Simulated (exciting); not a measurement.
# The I L₃ edge of KI from the Bethe–Salpeter equation

KI, cubic, space group Fm3̄m (No. 225), with a = 7.066 Å. The absorbing I atom has six K at 3.53 Å as nearest neighbours. The all-electron program exciting solved the Bethe–Salpeter equation for the I L₃ edge on PBE bands, with 36 empty bands on 3 × 3 × 3 k-points and a Lorentzian half width of 1.54 eV. The curves differ in how much of the interaction between the excited electron and the core hole they keep.

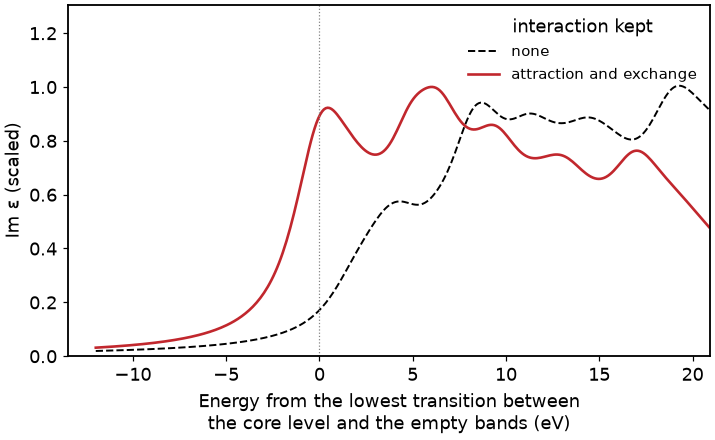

In the range drawn the curve without any interaction is highest at 8.7 and 19.3 eV, the one with the full interaction at 6.0 eV. Of the absorption drawn, the part below 3 eV rises from 10 to 26 %: the attraction between the electron and the hole moves weight down. The first bright line lies 1.1 eV below the plot's zero: there the electron is bound to the core hole, though the broadening merges the line with its neighbours. On 27 k-points such energies aren't converged. Fine structure above the first lines is partly a ripple of the mesh. Absolute edge energies aren't given, since Kohn–Sham levels miss them by far.

Values given without a source come from calculations.

Wall times in the study that this comes from, which may hold more runs than are used here (exciting, PBE, LAPW, KI, 2 atoms, k-mesh 3×3×3), on shared hosts:

| run | empty bands | hardware | runs | wall time |
| --- | --- | --- | --- | --- |
| SCF | – | 2 MPI ranks of Intel Xeon at 2.70GHz | 2 | 24 s each |
| core-level BSE | 36 | 2 MPI ranks of Intel Xeon at 2.70GHz | 1 | 19 min |
| independent-particle core spectrum, from stored matrix elements | 36 | 2 threads of Intel Xeon at 2.70GHz | 1 | 3 s |

Each time is that of one step. Some steps read the files of earlier runs, which need not all be listed here.
